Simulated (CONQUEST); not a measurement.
**Mo: single-point calculation**

- system: Mo (2 atoms in the cell)
- method: Kohn-Sham DFT of a periodic cell, PBE, PseudoDojo NC PBE, no spin polarisation (CONQUEST 1.3)

The structure derives from a Materials Project entry. It belongs to a series of runs on one base structure; here: atoms of the box moved at random by about 0.05 A.

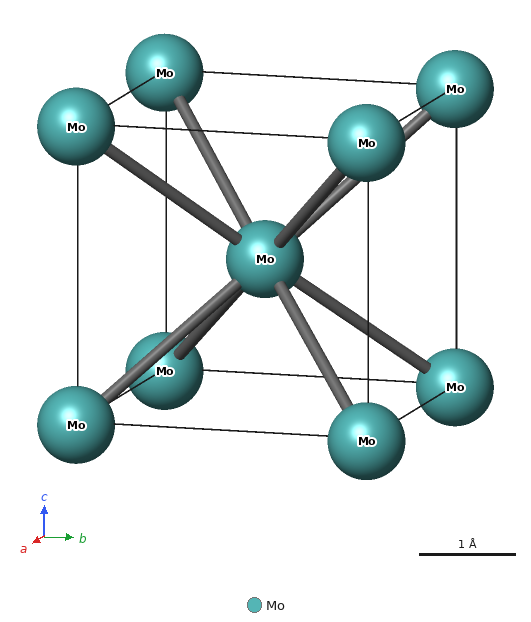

**Figure 1.** The structure (ball-and-stick view of the cell of the calculation, seen slightly off an axis). Near neighbours in the crystal (not all of them lie inside the picture): Mo has 8 Mo at 2.70 to 2.79 Å.

Input file:
```
IO.Title Mo
IO.Coordinates coords.dat
IO.FractionalAtomicCoords T
IO.Iprint 2
IO.Iprint_init 1
General.NumberOfSpecies 1
General.PseudopotentialType hamann
AtomMove.TypeOfRun static
AtomMove.FullStress T
Grid.GridCutoff 120
DM.SolutionMethod diagon
Diag.MPMesh T
Diag.GammaCentred T
Diag.MPMeshX 7
Diag.MPMeshY 7
Diag.MPMeshZ 7
Diag.kT 0.00183747
minE.SCTolerance 1e-6
Basis.MultisiteSF T
Multisite.LFD T
Multisite.Smear T
SC.MaxIters 100
IO.AtomChargeOutput T
%block ChemicalSpeciesLabel
1 95.940 Mo
%endblock
%block Mo
Atom.NumberOfSupports 10
Atom.MultisiteRange 8
Atom.LFDRange 8
%endblock
```

Machine: 1 thread of AMD EPYC (Zen 5), 64 GiB of memory available, shared host.

Launch command:
```bash
OMP_NUM_THREADS=1 Conquest
```

Output:
```
Simulation cell dimensions:     5.9859 a0 x     5.9859 a0 x     5.9859 a0

      Atomic coordinates (a0)
         Atom         X         Y         Z  Species
            1    0.0457    5.9661    5.9349        1
            2    2.9724    2.9421    2.8850        1

         Monkhorst-Pack mesh:   7 x   7 x   7 gamma-centred
        This calculation includes non-local pseudopotentials,
         with a maximum core radius of      7.91802317

    Job title: Mo
    Job to be run: static calculation

    Ground state search:
      Support functions represented with PAO basis
      Multi-site SFs used with local filter diagonalisation
      Non-spin-polarised electrons
      Solving for the K matrix using diagonalisation
      Using Fermi-Dirac smearing

    Integration grid size:     32 x   32 x   32

    Integration grid spacing:  0.187 a0 x 0.187 a0 x 0.187 a0

    Number of species:  1
    --------------------------------------------------------
    |   #  mass (au)  Charge (e)  SF Rad (a0)  NSF  Label  |
    --------------------------------------------------------
    |   1     95.940      14.000       15.918   10  Mo     |
    --------------------------------------------------------

          PAOs are contracted to multi-site support functions
          SCF tolerance:                 0.00000100
          SCF iterations:               100

    The functional used will be GGA PBE96

           radial cut-off to be used is taken to be max PAO cut-off radius for this species:    7.918023

           greatest ang. mom. for making density from PAOs:  2
    Minimum blocs/proc is      512. Maximum blocs/proc is      512
    set_atom_dens: In set_atomic_density, electrons :      28.000000000000
 matrix_size & matrix_size_padH =           20          20
    Init_SFcoeff: Time for making initial multi-site SF coeffficients:          54.24157100 ms

    Screened ion int: energy:    -111.287178914017 Ha

    new_SC_potl: Starting.  Tolerance:  0.10000E-05

    PulayMixSC: Starting Pulay mixing, A_up =  0.500 A_dn =  0.500
    PulayMixSC: Spin non-polarised calculation.
    Init_SFcoeff: Time for making initial multi-site SF coeffficients:          54.19166000 ms
          Harris-Foulkes Energy            :      -140.572256546355959 Ha
          GroundState Energy (E-(1/2)TS)   :      -140.572477606251653 Ha
          Free Energy (E-TS)               :      -140.572698666147346 Ha
          DFT Total Energy                 :      -140.480351006193075 Ha
          Total number of electrons        :        28.000000000000053
    PulayMixSC: Pulay iteration     1 residual:              0.60223E-02
    Init_SFcoeff: Time for making initial multi-site SF coeffficients:          52.39255700 ms
          Harris-Foulkes Energy            :      -140.518829332590144 Ha
          GroundState Energy (E-(1/2)TS)   :      -140.519159229621181 Ha
          Free Energy (E-TS)               :      -140.519489126652189 Ha
          DFT Total Energy                 :      -140.516639276597942 Ha
          Total number of electrons        :        28.000013130414462
    PulayMixSC: Pulay iteration     2 residual:              0.17229E-02
    Init_SFcoeff: Time for making initial multi-site SF coeffficients:          54.74938700 ms
          Harris-Foulkes Energy            :      -140.517188280143557 Ha
          GroundState Energy (E-(1/2)TS)   :      -140.517521351185451 Ha
          Free Energy (E-TS)               :      -140.517854422227344 Ha
          DFT Total Energy                 :      -140.517127913170441 Ha
          Total number of electrons        :        28.000022038711073
    PulayMixSC: Pulay iteration     3 residual:              0.58586E-03
    Init_SFcoeff: Time for making initial multi-site SF coeffficients:          54.67871700 ms
          Harris-Foulkes Energy            :      -140.517195751696477 Ha
          GroundState Energy (E-(1/2)TS)   :      -140.517531626486431 Ha
          Free Energy (E-TS)               :      -140.517867501276413 Ha
          DFT Total Energy                 :      -140.517174673949711 Ha
          Total number of electrons        :        28.000030049254629
    PulayMixSC: Pulay iteration     4 residual:              0.70533E-04
    Init_SFcoeff: Time for making initial multi-site SF coeffficients:          55.23957700 ms
          Harris-Foulkes Energy            :      -140.517187961683476 Ha
          GroundState Energy (E-(1/2)TS)   :      -140.517522840549162 Ha
          Free Energy (E-TS)               :      -140.517857719414849 Ha
          DFT Total Energy                 :      -140.517078162723351 Ha
          Total number of electrons        :        28.000029794155427
    PulayMixSC: Pulay iteration     5 residual:              0.12558E-03
    Init_SFcoeff: Time for making initial multi-site SF coeffficients:          55.25083800 ms
          Harris-Foulkes Energy            :      -140.517170451374852 Ha
          GroundState Energy (E-(1/2)TS)   :      -140.517505324735708 Ha
          Free Energy (E-TS)               :      -140.517840198096565 Ha
          DFT Total Energy                 :      -140.517170318221162 Ha
          Total number of electrons        :        28.000029444453851
    PulayMixSC: Pulay iteration     6 residual:              0.78826E-05
    Init_SFcoeff: Time for making initial multi-site SF coeffficients:          55.61952000 ms
          Harris-Foulkes Energy            :      -140.517172590210805 Ha
          GroundState Energy (E-(1/2)TS)   :      -140.517507570395736 Ha
          Free Energy (E-TS)               :      -140.517842550580639 Ha
          DFT Total Energy                 :      -140.517172589465758 Ha
          Total number of electrons        :        28.000029245339732
    PulayMixSC: Pulay iteration     7 residual:              0.10135E-05
    Init_SFcoeff: Time for making initial multi-site SF coeffficients:          56.90683900 ms
          Harris-Foulkes Energy            :      -140.517172517119889 Ha
          GroundState Energy (E-(1/2)TS)   :      -140.517507502367437 Ha
          Free Energy (E-TS)               :      -140.517842487614956 Ha
          DFT Total Energy                 :      -140.517172517095275 Ha
          Total number of electrons        :        28.000029061128398
    PulayMixSC: Pulay iteration     8 residual:              0.21617E-06
    PulayMixSC: Reached SCF tolerance of  0.21617E-06 after      8 iterations
      | Number of electrons      =        28.000029
      |* band energy as 2Tr[K.H] =       -31.788496610666058 Ha
      |  screened ion-ion energy =      -111.287178914017076 Ha
      |  Ha correction           =         1.791030883365950 Ha
      |  XC correction           =         0.767472172537085 Ha
      | GS Energy as E-(1/2)TS   =      -140.517507502367437 Ha
      | Free Energy as E-TS      =      -140.517842487614956 Ha
      |* Harris-Foulkes energy   =      -140.517172517119889 Ha
      |* DFT total energy        =      -140.517172517095275 Ha
      |  estimated accuracy      =        -0.000000000024613 Ha

    force: Forces on atoms (Ha/a0)
    force:  Atom   X              Y              Z
    force:     1  -0.0024733056  -0.0012484486  -0.0025659591
    force:     2   0.0026469741   0.0012836877   0.0024843387

    force: Maximum force :        0.00264697(Ha/a0) on atom         2 in x direction
    force: Force Residual:        0.00381355 Ha/a0
    force: Total stress:         -3.78360463    -0.07231227     0.01237323 GPa
                            -0.07198631    -3.78257190    -0.08230379
                             0.01260658    -0.08253170    -3.99570636
    force: Average pressure:      3.85396097 GPa

    force: Finished force
    get_E_and_F: Change in energy during last step of electronic optimisation:  0.73091E-07

    BIBLIOGRAPHY: Please consider citing the following references in the conquest.bib file

    CONQUEST:         Bowler2002pt, Miyazaki2004, Nakata2020
    Basis:            Bowler2019, Nakata2014, Nakata2015
    DM:               Bowler:2006xr
    Pseudopotentials: Hamann2013, Bowler2019
    XC functional:    Perdew1996
```

File coords.dat:
```
    5.9859303816     0.0000000000     0.0000000000
    0.0000000000     5.9859303816     0.0000000000
    0.0000000000     0.0000000000     5.9859303816
2
  0.0076340000  -0.0033140000  -0.0085320000 1 T T T
  0.4965720000   0.4915020000   0.4819690000 1 T T T
```

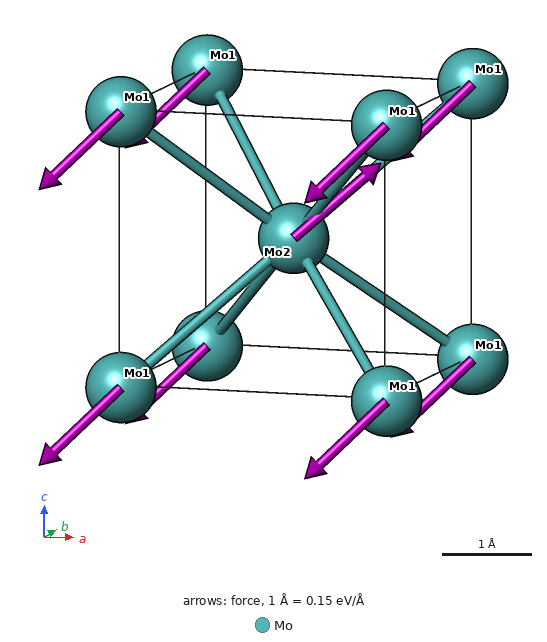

**Figure 2.** Forces on the atoms as pink arrows (ball-and-stick view of the cell of the calculation, seen slightly off an axis; atoms are numbered from 1 in the order of the input). The largest act on Mo2 (0.20 eV/Å); Mo1 (0.19 eV/Å). The geometry is not a stationary point of this energy.

Key numbers:

| quantity | value |
| --- | --- |
| outcome | converged |
| space group (tolerance 0.01 Å) | C2/m (12) |
| electrons treated | 28 |
| free energy | −3823.6853 eV |
| Fermi energy | −5.747 eV |
| gap on the k-point mesh | none (metallic) |
| pressure | 3.85 GPa |
| largest force (length of the vector) | 0.198 eV/Å |
| wall time | 74 s |
| peak memory | 0.61 GiB |
